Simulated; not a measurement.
# Ni3P2O8: exchange against the Hubbard U, a fit and a prediction

How does one exchange coupling of Ni3P2O8 follow the Hubbard U? One row of the series is withheld as a test of the fit.

Method: PBEsol with U = 6 eV on Ni d; plane-wave spin-polarised DFT, collinear, default PAW files, exchange couplings from one run's states.

In doubt: couplings from runs with rigid moments are approximate, which bears on exchange couplings and what follows from them; warnings of the run leave room for a lower electronic state (in some of the runs), so energies may not be the lowest and differences between runs may mislead.

**1. Starting point**

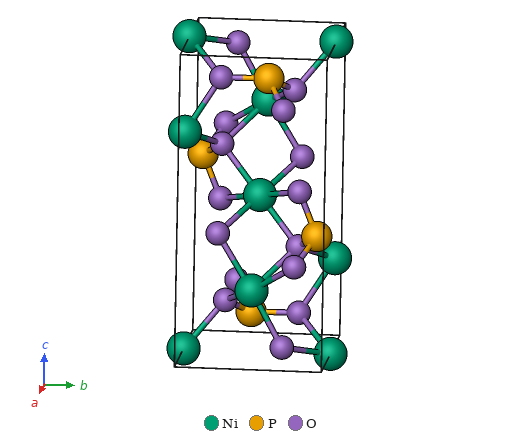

Start, viewed slightly off an axis; nickel teal, phosphorus orange, oxygen purple. Some periodic images of atoms are drawn too.

**2. The reference run**

input.yaml reads:

```yaml
crystal:
  lattice:
    - [5.83104, 0.0, 0.0]
    - [0.0, 4.69778, 0.0]
    - [-0.1991630817, 0.0, 10.1078380531]
  atoms:
    - { symbol: Ni, position: [0.5, 0.0, 0.0], spin: 1.7 }
    - { symbol: Ni, position: [0.5, 0.5, 0.5], spin: -1.7 }
    - { symbol: Ni, position: [0.2382, 0.9867, 0.2749], spin: -1.7 }
    - { symbol: Ni, position: [0.7618, 0.4867, 0.2251], spin: 1.7 }
    - { symbol: Ni, position: [0.7618, 0.0133, 0.7251], spin: -1.7 }
    - { symbol: Ni, position: [0.2382, 0.5133, 0.7749], spin: 1.7 }
    - { symbol: P, position: [0.2396, 0.4232, 0.0945] }
    - { symbol: P, position: [0.7604, 0.9232, 0.4055] }
    - { symbol: P, position: [0.7604, 0.5768, 0.9055] }
    - { symbol: P, position: [0.2396, 0.0768, 0.5945] }
    - { symbol: O, position: [0.2464, 0.7483, 0.0971] }
    - { symbol: O, position: [0.7536, 0.2483, 0.4029] }
    - { symbol: O, position: [0.7536, 0.2517, 0.9029] }
    - { symbol: O, position: [0.2464, 0.7517, 0.5971] }
    - { symbol: O, position: [0.2403, 0.1996, 0.4541] }
    - { symbol: O, position: [0.7597, 0.6996, 0.0459] }
    - { symbol: O, position: [0.7597, 0.8004, 0.5459] }
    - { symbol: O, position: [0.2403, 0.3004, 0.9541] }
    - { symbol: O, position: [0.041, 0.296, 0.1715] }
    - { symbol: O, position: [0.959, 0.796, 0.3285] }
    - { symbol: O, position: [0.959, 0.704, 0.8285] }
    - { symbol: O, position: [0.041, 0.204, 0.6715] }
    - { symbol: O, position: [0.4489, 0.2705, 0.1538] }
    - { symbol: O, position: [0.5511, 0.7705, 0.3462] }
    - { symbol: O, position: [0.5511, 0.7295, 0.8462] }
    - { symbol: O, position: [0.4489, 0.2295, 0.6538] }
magnetization:
  spin_polarized: true
kpoints:
  mp_grid: { grid: [6, 8, 4] }
  band_path:
    path:
      - [0.0, 0.0, 0.0]
      - [0.5, 0.0, 0.0]
      - [0.5, 0.5, 0.0]
      - [0.0, 0.0, 0.0]
      - [0.0, 0.0, 0.5]
      - [0.5, 0.5, 0.5]
      - [0.0, 0.5, 0.0]
    npoints: 11
hamiltonian:
  xc: pbesol
  hubbard:
    sites: [{ species: Ni, l: d, u_eff: 6.0, starting_ns: occupation_matrices }]
    projectors: ortho-atomic
scf:
  occupations: { method: fermi_dirac, width: 0.05 }
  lower_state_search: "off"
output:
  write_bands: true
  eigenstates:
    nscf_kmesh: { grid: [6, 8, 4] }
    top_band: c224
    exchange_couplings: { magnetic: [{ species: Ni }], moments: rigid }
checkpoint:
  read: ground.run
```

Command:

```sh
> dft run input.yaml --threads 32 --pin off --max-ram 92160MiB --backend cuda --events-out ev --progress --plain --runs-dir out --max-vram 78GiB
```

Numbers of over 12 decimals in the logs are rounded to 6 here.

The log of the run:

```text
[...]
k-point 99 ↓: bands = ["-96.3973", "-96.3973", "-96.3514", "-94.1923", "-94.1923", "-94.1747", "-57.0516", "-56.9891", "-56.9891", "-56.9266", "-56.9266", "-56.8831", "-56.8065", "-56.8065", "-56.6628", "-54.8182", "-54.7867", "-54.7867", "-54.7576", "-54.7576", "-54.7423", "-54.7099", "-54.7099", "-54.6581", "-13.7394", "-13.6910", "-13.6620", "-13.6451", "-11.4589", "-11.4157", "-11.2644", "-11.2525", "-10.9782", [...]
Occupation matrices written to <dir>
[key lines of the parts left out:]
SCF converged after 18 iterations
```

Wall time 39 s (1 × NVIDIA GB200 with 32 threads of Arm Neoverse V2, shared host); peak memory 6.8 GiB; 10 min of CPU time.

The state is antiferromagnetic, the couplings are taken by the formula for rigid moments, and E = −Σ J_ij e_i·e_j over ordered pairs of unit vectors. The series follows the Ni–Ni pairs at 3.67 Å that are the strongest in this run. The other runs read the same saved state with another U_eff and converge it again.

**3. The series**

| U (eV) | J (meV) | mean-field temperature (K) | largest moment (μB) | cheapest rotation on the mesh | gap |
| --- | --- | --- | --- | --- | --- |
| 0 | -4.707 | 120 | 1.53 | negative | open |
| 3.6 | ? | ? | ? | ? | ? |
| 6 | -1.856 | 42.6 | 1.69 | negative | open |
| 8.4 | -1.046 | 24.5 | 1.74 | negative | open |

The cheapest rotation is the lowest energy of a small turn of the moments; a negative one marks a state that is not the lowest by its couplings. Wanted: J at U = 3.6 eV.

**4. The fit**

As a first guess: antiferromagnetic exchange by virtual hops, direct or through an anion, goes as t²/(U + Δ) in its simplest form, with a hopping t and an offset Δ that U does not change. Then 1/|J| is a straight line in U: 1/|J| = a + b U.

| x = U | y = 1/\|J\| | x − x̄ | y − ȳ | fit |
| --- | --- | --- | --- | --- |
| 0 | 0.2124 | -4.8 | -0.357 | 0.1757 |
| 6 | 0.5388 | 1.20 | -0.0303 | 0.6674 |
| 8.4 | 0.9560 | 3.60 | 0.387 | 0.8641 |

With x̄ = 4.8 and ȳ = 0.5691, least squares gives b = Σ(x − x̄)(y − ȳ)/Σ(x − x̄)² = 0.08196 and a = ȳ − b x̄ = 0.1757. At x = 3.6 the line gives y = 0.4707, so J = -2.12 meV.

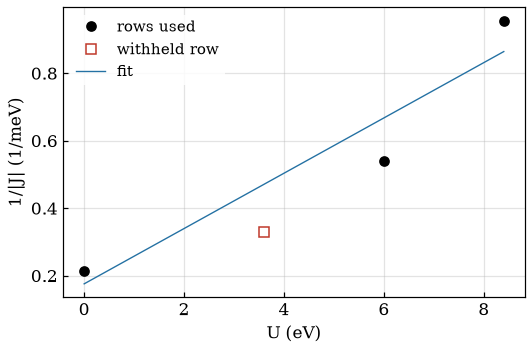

The straight-line fit, with the withheld run beside it.

**5. Outcome**

```
J predicted by the fit                     : -2.12 meV
J of the withheld run                      : -3.04 meV
mean-field temperature of the withheld run : 69.6 K
largest moment of the withheld run         : 1.63 μB
its cheapest rotation and gap              : negative, open
```

In words: The fit predicts -2.12 meV, and the withheld run gave -3.04 meV: a miss of 30 %. The line holds the rows used within 21 % of J, so this law does not describe the series. No offset Δ is read from this fit. A straight line in J itself holds these rows as well or better (within 11 %), so the series does not single out the hopping form. In 4 of the 4 runs the program gave no Tyablikov temperature (state not lowest). In every row the state is not the lowest by its own couplings, so another order may lie lower. Where the cheapest rotation is negative the state is not the lowest by its own couplings, or nearly so, and the mean-field temperature can be that of another order; the fit is made on J alone.

Caveats: Couplings at rigid moments can miss size and sign. Temperatures are mean-field values for classical spins, which lie above the model's own transition. Against total energies, these couplings put the other orders at 0.71 meV («antiferro +−+−+−», self-consistent 0.62), 0.80 meV («antiferro +++−−−», self-consistent 0.87), 4.5 meV («antiferro +−++−−», self-consistent 2.8) and 9.8 meV («ferro ++++++», self-consistent 5.5) a magnetic atom above «antiferro +−−+−+» (free energies at a smearing of 0.05 eV; pairs out to 7.5 Å, the last 1 Å of which moves the sums by up to 0.48 meV; q in fractions of the reciprocal vectors of the smallest cell). The cell is a database entry; whether it is the phase that this substance takes at low temperature was not checked, so the results belong to this structure alone. The program's own search for lower states was off in the run that this rests on.

[Logs and program files are shortened in this print: banners, set-up blocks, solver, clock and traceback lines can be left out without a mark of their own.]

[Logs are printed without paths, hosts, clocks, repeated set-up lines and the standing remarks that a program may print on its own settings, such as how far it seeks lower states.]

[Hosts, paths, dates, database ids (printed as entryN), source tags and the programs' standing remarks are cut or masked in the printed files.]

[Where a cell is said to come from a database of computed structures, the database is the Materials Project.]
